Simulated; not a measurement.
**Geometry relaxation, with input and output: W16O3 (part 2 of 4)**

Continued. System: W16O3 (slab, 19 atoms in the cell). Method: DFT PBE+D3(BJ), scalar-relativistic, plane waves, PAW, no spin polarisation; cutoff 420 eV, 3×3×1 k-mesh, Gaussian smearing of 0.1 eV. The structure derives from an entry of the Crystallography Open Database. The input holds or restrains some coordinates. It belongs to a series of runs on one base structure; here: 1 O3 a cell, flat, over a top W site.

Geometry of the input (Å; fractional positions):
```
6.3187  0.0000  0.0000
0.0000  6.3187  0.0000
0.0000  0.0000  22.7391
W  0.2500  0.7500  0.3518
W  0.2500  0.2500  0.3518
W  0.7500  0.7500  0.3518
W  0.7500  0.2500  0.3518
W  0.5000  0.5000  0.4213
W  0.5000  0.0000  0.4213
W  0.0000  0.5000  0.4213
W  0.0000  0.0000  0.4213
W  0.7500  0.2500  0.4941
W  0.7500  0.7500  0.4941
W  0.2500  0.2500  0.4941
W  0.2500  0.7500  0.4941
W  0.0000  0.0000  0.5565
W  0.0000  0.5000  0.5565
W  0.5000  0.0000  0.5565
W  0.5000  0.5000  0.5565
O  0.0000  0.0000  0.6699
O  0.2119  -0.0378  0.6699
O  0.2783  -0.2216  0.6699
```

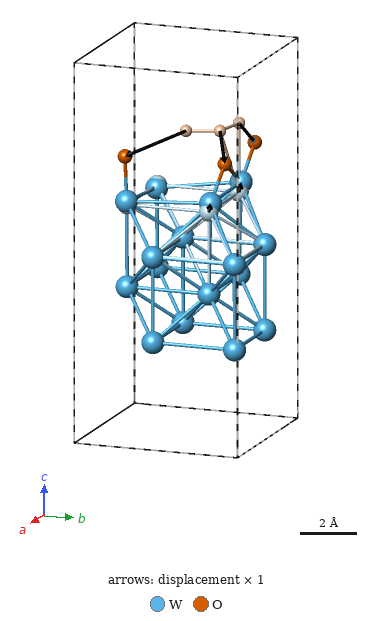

Figure 1. Start (faint) and end (solid) with the displacements as black arrows, at true length (ball-and-stick view of the cell of the calculation, with the vacuum cut short (origin shifted), seen slightly off an axis). Over 23 geometry steps the energy falls by 614 meV per atom. The largest force component left free by the constraints goes from 4.3 to 0.023 eV/Å. The atom that moves furthest is O19 (2.51 Å). Largest moves by element: O 2.51 Å, W 0.40 Å. The cell stays as it was. Among the contacts that change: O18–O19 1.234 → 3.723 Å, W15–O17 4.079 → 2.069 Å, O17–O18 1.360 → 3.133 Å, W16–O19 3.423 → 1.734 Å. New near contacts form: W13–O18 (2.92 → 2.02 Å), W15–O17 (4.08 → 2.07 Å), W15–O18 (3.17 → 1.87 Å), W16–O19 (3.42 → 1.73 Å). Near contacts open: O17–O18 (1.36 → 3.13 Å), O18–O19 (1.23 → 3.72 Å). (Atoms are counted from 1 in the order of the input.)

```
WARN: The output density's exchange-correlation potential varies sharply where the density is thin. Do not read a vacuum level from v_tot or v_xc, or from such a field of the output density. On a cell that repeats whose density bears no net charge and no dipole along the vacuum's axis use v_es (v_loc + v_h of the components); under efield.dipole_correction with no amplitude use v_es + v_field, which holds any external_charges[].barrier, or the levels of the report's work_function block, which leave it out; under a non-zero efield.amplitude the vacuum is tilted and has no level; on a cell that repeats and bears such a dipole with no correction it is tilted too, and efield.dipole_correction with no amplitude gives each side of its ramp a level where efield: is served; in a cell that repeats whose density bears a net charge (total_charge, or a fill off its count) it is curved and has none; of a slab under crystal.periodic whose density bears no net charge use v_es, which has a level on each side, short of where the two are joined; of another it falls or rises all the way out and has none; of a slab beside external_charges read slab_vacuum_level instead, which it has where they leave it neutral. The grid or the basis barely resolves most such structure, and the values can differ between equally converged runs; as a rule a tighter scf.convergence.dr2_threshold does not remove it. Where the density itself ripples (under the LDA too) a higher basis.ecutwfc lessens it. The files hold the spikes' plane waves up to the density's cutoff. Files: v_tot_of_output_density and the like, and their columns of v_z.tsv (output.write_potential); v_xc_of_output_density and the like, and their columns of v_comp_z.tsv (output.write_potential_components). Measured: with its Gaussian average of σ = 0.25 Å subtracted twice, the exchange-correlation potential is over 0.1 eV at 78 of the grid points where the equally averaged density (valence and model cores) is under 1e-3 e/Å³, and 0.280 eV at the most among them, at an averaged density of 2.8e-7 e/Å³. The input density's (outcome.potential() and, of a run that writes arrays, v_tot and v_xc) is over 0.1 eV, so measured, at 6 points of its own thin density, 0.148 eV at the most. See output.write_potential in the manual, Limitations
SCF converged after 5 iterations
Free energy (F): -167850.323018 eV
Harris-Foulkes:  -167850.323018 eV  (|F-HF|=8.53e-9)
Internal energy: -167850.257811 eV  (E = F + TS)
E sigma→0 (E₀):  -167850.290414 eV
Entropy (-TS):   -0.065207 eV (-3.432 meV/atom)
Fermi energy:    2.985110 eV
Dipole field:    D = -0.075825 V/Å  (p = -0.380441 e·Å, saw-weighted, corrected)
Work function:   Φ+ = 5.9199 eV   Φ− = 4.1957 eV
Levels:          The Fermi level and band energies are counted from a zero that moves with the ramp; work functions are not
--- Per-component energies (eV) ---
  E_band       = -5740.276585
  E_kinetic    = 7674.352832
  E_local      = -251558.202537  (includes V_loc(G=0)·N_el)
  E_nonlocal   = 167.243205
  E_hartree    = 122080.931873
  E_xc         = -4462.779677
  E_vxc        = -4063.594343  (∫ρ·V_xc dr)
  E_paw        = -137473.100045  (= ΣΔE_a)
  E_vpaw       = -2104.797384  (= ΣTr[D̂ρ^β])
  E_aug_tail   = 0.006241  (compensation charges beyond the density's cutoff)
  E_efield     = 0.014423  (sawtooth field / dipole correction)
  E_vefield    = -17.145742  (∫n·V_field dr)
  E_ewald      = 95728.363533
  E_disp       = -7.087659  (pairwise vdW)
  E_smearing   = -0.065207  (= −TS)
  E_closure    = -0.000000  (closes the sum)
  Σ components = -167850.323018   (vs F -167850.323018, Δ=0.00e0)
--- Forces (eV/Å), atoms counted from 1 ---
  atom   1  W     -0.02724769     0.00054044     1.76599430
  atom   2  W     -0.02930935    -0.00166270     1.76307523
  atom   3  W     -0.01853287    -0.00162639     1.73784704
  atom   4  W     -0.01603451     0.00043199     1.73583678
  atom   5  W     -0.13056146    -0.00107235    -1.73772370
  atom   6  W      0.17103539    -0.00149987    -1.31872580
  atom   7  W     -0.11121611     0.00165288    -2.47029758
  atom   8  W      0.15234141    -0.00434761    -1.48723301
  atom   9  W     -0.00296106    -0.00492153     0.00901624
  atom  10  W      0.00526151     0.00767477     0.00978144
  atom  11  W      0.01867942     0.01379147     0.00372172
  atom  12  W      0.01027460    -0.01577622    -0.00626112
  atom  13  W      0.02324735    -0.00218617     0.00425155
  atom  14  W     -0.01870443     0.00300746    -0.00695910
  atom  15  W     -0.01560653     0.00326336    -0.00988313
  atom  16  W      0.00202423     0.00195444    -0.00847444
  atom  17  O     -0.01938872    -0.00163885     0.00353319
  atom  18  O      0.00589540     0.00323402     0.00494158
  atom  19  O      0.00081035    -0.00082974     0.00754450
  max |Σ_I F_I| component: 1.43e-5 eV/Å
--- Band table (eV; the first three rows and the last of 5) ---
  k-point 0: bands = ["-71.6189", "-71.5584", "-70.9856", "-70.8568", "-70.8023", "-70.7990", "-70.7988", "-70.7901", "-70.7680", "-70.7482", "-70.7323", "-70.7258", "-70.6834", "-70.6780", "-70.6601", "-70.6314", "-36.2967", "-36.0601", "-35.8983", "-35.8283", "-35.7785", "-35.7714", "-35.7400", "-35.6705", "-35.6063", "-35.5640", "-35.5416", "-35.5196", "-35.4254", "-35.3651", "-35.3551", "-35.3461", "-35.2940", "-35.2439", "-35.2435", "-35.1552", "-35.1503", "-35.0941", "-35.0557", "-35.0266", "-34.9927", "-34.9751", "-34.9562", "-34.9327", "-34.9127", "-34.9090", "-34.8916", "-34.8802", "-34.8793", "-34.8664", "-34.8595", "-34.8405", "-34.8034", "-34.7716", "-34.7565", "-34.6432", "-34.6314", "-34.6139", "-34.5746", "-34.5723", "-34.5652", "-34.5633", "-34.4912", "-34.4833", "-16.1821", "-15.8077", "-14.7242", "-5.3068", "-3.3856", "-3.0971", "-3.0167", "-2.7843", "-2.5732", "-2.5292", "-2.4871", "-2.4302", "-2.3792", "-2.0081", "-1.9130", "-1.7002", "-1.6607", "-1.6011", "-1.1673", "-1.0992", "-1.0672", "-1.0537", "-0.9894", "-0.8987", "-0.8108", "-0.7687", "-0.4702", "-0.2053", "-0.1972", "0.2556", "0.3246", "0.4099", "0.4705", "0.5209", "0.5527", "0.6604", "0.6780", "1.0777", "1.1048", "1.1343", "1.2882", "1.4395", "1.8558", "1.8882", "1.9918", "2.1813", "2.2948", "2.3546", "2.4452", "2.5257", "2.5784", "2.6752", "2.7354", "2.8496", "3.0271", "3.0657", "3.1506", "3.2468", "3.2620", "3.5121", "3.5257", "3.7803", "3.8611", "3.9032", "4.3534", "4.4885", "4.4893", "4.6312", "4.7395", "4.9125", "4.9838", "5.1047", "5.1228", "5.1496", "5.2978", "5.3420", "5.3792", "5.4358", "5.5223", "5.7018", "5.7074", "5.9436"]
  k-point 1: bands = ["-71.6188", "-71.5584", "-70.9855", "-70.8456", "-70.8175", "-70.8014", "-70.7967", "-70.7923", "-70.7662", "-70.7468", "-70.7335", "-70.7255", "-70.6787", "-70.6762", "-70.6584", "-70.6357", "-36.2954", "-36.0576", "-35.8855", "-35.8152", "-35.7925", "-35.7305", "-35.7090", "-35.6091", "-35.5794", "-35.5349", "-35.5308", "-35.4811", "-35.4410", "-35.4381", "-35.3787", "-35.3387", "-35.3239", "-35.3111", "-35.2619", "-35.2095", "-35.1205", "-35.1161", "-35.0797", "-35.0634", "-35.0378", "-35.0168", "-34.9885", "-34.9732", "-34.9560", "-34.9098", "-34.8815", "-34.8639", "-34.8590", "-34.8380", "-34.7875", "-34.7687", "-34.7417", "-34.7194", "-34.6901", "-34.6438", "-34.6249", "-34.6203", "-34.6095", "-34.6064", "-34.5899", "-34.5675", "-34.5181", "-34.4907", "-16.1809", "-15.8075", "-14.7252", "-4.7304", "-3.3931", "-3.3134", "-3.0662", "-2.9800", "-2.5609", "-2.4519", "-2.2384", "-1.9973", "-1.9625", "-1.8841", "-1.7333", "-1.5929", "-1.5199", "-1.3230", "-1.2240", "-1.0546", "-1.0373", "-0.9724", "-0.8881", "-0.8767", "-0.7623", "-0.5359", "-0.4051", "-0.3306", "-0.0161", "0.0355", "0.1797", "0.2827", "0.3893", "0.4889", "0.5258", "0.6193", "0.7749", "0.8561", "0.9699", "1.0192", "1.2413", "1.4858", "1.5487", "1.6743", "1.7615", "1.7966", "1.8962", "1.9201", "2.2337", "2.3777", "2.4442", "2.4895", "2.5232", "2.6793", "2.7705", "2.9250", "3.0224", "3.2887", "3.3477", "3.3701", "3.5095", "3.6281", "3.7494", "3.9780", "4.0958", "4.1479", "4.3346", "4.4722", "4.5400", "4.6123", "4.6291", "4.6891", "4.7623", "4.8168", "4.8841", "5.0308", "5.0596", "5.1263", "5.3243", "5.4010", "5.6573", "5.7254"]
  k-point 2: bands = ["-71.6185", "-71.5588", "-70.9852", "-70.8460", "-70.8174", "-70.8021", "-70.7967", "-70.7923", "-70.7645", "-70.7467", "-70.7331", "-70.7282", "-70.6826", "-70.6677", "-70.6609", "-70.6366", "-36.2399", "-36.0715", "-35.9079", "-35.8531", "-35.7877", "-35.7477", "-35.7144", "-35.6246", "-35.5524", "-35.5517", "-35.5329", "-35.4804", "-35.4257", "-35.3986", "-35.3542", "-35.3392", "-35.3292", "-35.2817", "-35.2750", "-35.2206", "-35.1287", "-35.1212", "-35.1117", "-35.0972", "-35.0405", "-35.0322", "-34.9725", "-34.9652", "-34.9310", "-34.9023", "-34.8807", "-34.8681", "-34.8471", "-34.8283", "-34.7989", "-34.7661", "-34.7470", "-34.7203", "-34.6904", "-34.6538", "-34.6238", "-34.6160", "-34.6126", "-34.5987", "-34.5844", "-34.5698", "-34.5286", "-34.4833", "-16.0762", "-15.8856", "-14.7239", "-4.7905", "-3.6980", "-3.3358", "-2.9372", "-2.6604", "-2.4094", "-2.3274", "-2.1725", "-2.0549", "-1.8668", "-1.8044", "-1.8002", "-1.6478", "-1.6059", "-1.5166", "-1.3710", "-1.2112", "-1.1792", "-1.0435", "-0.9720", "-0.9184", "-0.7654", "-0.5928", "-0.4219", "-0.3525", "-0.2662", "0.0163", "0.1929", "0.3519", "0.4516", "0.4742", "0.5502", "0.6700", "0.7420", "0.8804", "1.0029", "1.1902", "1.1953", "1.5543", "1.6696", "1.7753", "1.8348", "1.8922", "1.9429", "2.0566", "2.1964", "2.1986", "2.3068", "2.4781", "2.6177", "2.6351", "2.6957", "2.9437", "3.1204", "3.2539", "3.3449", "3.3837", "3.4888", "3.5928", "3.8501", "3.9992", "4.1602", "4.1884", "4.3070", "4.3735", "4.4770", "4.6403", "4.6852", "4.7242", "4.7584", "4.8784", "4.9491", "5.0298", "5.3005", "5.3802", "5.4976", "5.5691", "5.6758", "5.6832"]
  k-point 4: bands = ["-71.6185", "-71.5588", "-70.9851", "-70.8362", "-70.8123", "-70.8117", "-70.8016", "-70.7984", "-70.7629", "-70.7456", "-70.7333", "-70.7280", "-70.6786", "-70.6690", "-70.6584", "-70.6389", "-36.2394", "-36.0699", "-35.8998", "-35.8394", "-35.7848", "-35.7208", "-35.6935", "-35.5932", "-35.5398", "-35.4913", "-35.4795", "-35.4628", "-35.4467", "-35.4082", "-35.3784", "-35.3461", "-35.3401", "-35.3161", "-35.2695", "-35.2508", "-35.2134", "-35.1825", "-35.1367", "-35.1020", "-35.0855", "-35.0022", "-34.9994", "-34.9437", "-34.9214", "-34.9058", "-34.8886", "-34.8693", "-34.8450", "-34.8252", "-34.7939", "-34.7681", "-34.7075", "-34.6832", "-34.6789", "-34.6749", "-34.6456", "-34.6094", "-34.6065", "-34.5988", "-34.5826", "-34.5790", "-34.5089", "-34.4919", "-16.0754", "-15.8852", "-14.7250", "-4.2611", "-3.5008", "-3.3127", "-2.8274", "-2.7032", "-2.6315", "-2.2914", "-2.0952", "-1.9683", "-1.8039", "-1.6838", "-1.5843", "-1.4930", "-1.3997", "-1.1585", "-1.1053", "-1.0302", "-0.9370", "-0.8134", "-0.7101", "-0.7000", "-0.4635", "-0.4018", "-0.3659", "-0.2217", "-0.1587", "-0.0922", "0.0652", "0.1149", "0.2906", "0.4092", "0.4572", "0.5310", "0.6156", "0.6892", "0.7648", "0.9855", "1.0517", "1.1094", "1.1326", "1.2648", "1.3413", "1.4244", "1.5292", "1.6433", "1.7463", "1.9351", "2.1911", "2.3950", "2.4398", "2.5775", "2.6754", "2.6970", "2.7894", "2.8289", "2.9385", "3.2997", "3.3674", "3.4349", "3.5761", "3.8808", "4.0508", "4.2337", "4.3384", "4.3675", "4.4700", "4.4945", "4.6845", "4.7843", "4.9247", "4.9697", "5.0460", "5.1079", "5.1562", "5.2715", "5.3330", "5.5198", "5.6275", "5.6845"]
--- Relaxed structure (24 steps of the walk, 24 accepted, 0 SCFs on fresh bases) ---
  F+E_penalty+E_count = -167850.32301770 eV   max|allowed force component| = 2.325e-2 eV/Å
  atoms:
    - { symbol: W, position: [0.25, 0.75, 0.3518174953] }
    - { symbol: W, position: [0.25, 0.25, 0.3518174953] }
    - { symbol: W, position: [0.75, 0.75, 0.3518174953] }
    - { symbol: W, position: [0.75, 0.25, 0.3518174953] }
    - { symbol: W, position: [0.5, 0.5, 0.42128770720000003] }
    - { symbol: W, position: [0.5, 0.0, 0.42128770720000003] }
    - { symbol: W, position: [0.0, 0.5, 0.42128770720000003] }
    - { symbol: W, position: [0.0, 0.0, 0.42128770720000003] }
    - { symbol: W, position: [0.7515312308382532, 0.24989086489222292, 0.49214692514766306] }
    - { symbol: W, position: [0.7513818998522208, 0.7499830050806197, 0.4921756203569258] }
    - { symbol: W, position: [0.2487784571055561, 0.2505466096354387, 0.4923096939628681] }
    - { symbol: W, position: [0.2489163363411187, 0.7492916696234004, 0.4923506085416255] }
    - { symbol: W, position: [-0.03675513200142562, -0.00011120922169317163, 0.5705797968514547] }
    - { symbol: W, position: [0.008619974846907665, 0.4999819125077312, 0.5519462154032251] }
    - { symbol: W, position: [0.47021696629188503, 8.491960150587777e-5, 0.5685088067000432] }
    - { symbol: W, position: [0.5082118116149378, 0.49975389718908, 0.5624210813573577] }
    - { symbol: O, position: [-0.2622834677215423, 0.00017420276490771633, 0.6210148155076347] }
    - { symbol: O, position: [0.23344105806452, -0.00034001951302553893, 0.6178183118178521] }
    - { symbol: O, position: [0.5375066121552111, -0.4995840670764073, 0.6382328365227647] }
```

Trajectory as extended XYZ (Å, eV, eV/Å), 24 frames, from step=1 to step=24
```
19
Lattice="6.3187 0.0000 0.0000 0.0000 6.3187 0.0000 0.0000 0.0000 22.7391" Properties=species:S:1:pos:R:3:forces:R:3 step=1 energy=-167838.66513
W     1.5797    4.7391    8.0000    0.0294  -0.0297   1.7346
W     1.5797    1.5797    8.0000   -0.0206   0.0050   1.7783
W     4.7391    4.7391    8.0000    0.0205  -0.0308   1.7552
W     4.7391    1.5797    8.0000    0.0155   0.0373   1.7661
W     3.1594    3.1594    9.5797    0.0019  -0.0114  -1.7899
W     3.1594    0.0000    9.5797    0.0119  -0.0051  -1.7003
W     0.0000    3.1594    9.5797   -0.0068   0.0045  -1.7551
W     0.0000    0.0000    9.5797   -0.0720   0.0017  -1.7553
W     4.7391    1.5797   11.2354    0.0008  -0.0111  -0.1035
W     4.7391    4.7391   11.2354    0.0043  -0.0643  -0.1898
W     1.5797    1.5797   11.2354    0.1268   0.0923  -0.1011
W     1.5797    4.7391   11.2354   -0.0035  -0.0199  -0.2443
W     0.0000    0.0000   12.6536   -0.0832   0.2342   2.1311
W     0.0000    3.1594   12.6536    0.1461   0.1199   0.1513
W     3.1594    0.0000   12.6536   -0.2422   0.0153   0.2481
W     3.1594    3.1594   12.6536   -0.2407  -0.0157   0.3206
O     0.0000    0.0000   15.2336   -1.6572  -0.5531  -1.7992
O     1.3388   -0.2391   15.2336    1.1206   4.3224  -0.3345
O     1.7584   -1.4001   15.2336    0.8481  -4.0890  -0.1106
19
Lattice="6.3187 0.0000 0.0000 0.0000 6.3187 0.0000 0.0000 0.0000 22.7391" Properties=species:S:1:pos:R:3:forces:R:3 step=2 energy=-167839.68537
W     1.5797    4.7391    8.0000    0.0776  -0.0715   1.7470
W     1.5797    1.5797    8.0000    0.0123   0.0303   1.8284
W     4.7391    4.7391    8.0000   -0.0250  -0.0741   1.7726
W     4.7391    1.5797    8.0000   -0.0093   0.0617   1.8209
W     3.1594    3.1594    9.5797    0.0520   0.0087  -1.8052
W     3.1594    0.0000    9.5797    0.0550   0.0336  -1.4646
W     0.0000    3.1594    9.5797   -0.0914   0.0048  -1.6128
W     0.0000    0.0000    9.5797   -0.1318   0.0626  -1.4314
W     4.7420    1.5755   11.2478   -0.0599   0.0656   0.2221
W     4.7434    4.7442   11.2421   -0.1456  -0.1163   0.1783
W     1.5792    1.5803   11.2416    0.1038   0.1296   0.1130
W     1.5685    4.7502   11.2316    0.0945  -0.1011   0.1291
W    -0.0072    0.0209   12.8060   -0.0804   0.2190   2.0185
W     0.0129    3.1716   12.6698    0.1976   0.1078  -0.3333
W     3.1370    0.0007   12.6785   -0.1479  -0.0074   0.0723
W     3.1372    3.1615   12.6821   -0.2449   0.0422  -0.2014
O    -0.0025   -0.0345   15.0418   -2.2617  -0.3465  -2.4395
O     1.3679   -0.2231   15.1845    1.9789   2.5393  -0.5094
O     1.7798   -1.4298   15.2097    0.6248  -2.5927  -0.1036
```

The PBE+D3(BJ) relaxation behind this (19 atoms in its input) took 19 min of wall time on 4 threads of Intel Xeon at 2.5 GHz (Skylake/Cascade Lake), with a peak memory of 2.7 GiB. Launch command: `dft run input.yaml --threads 4 --pin off --max-ram 10240MiB --backend cpu --events-out ev --progress --plain --runs-dir out`. The host was shared, so the time is rough. The program was a development build.
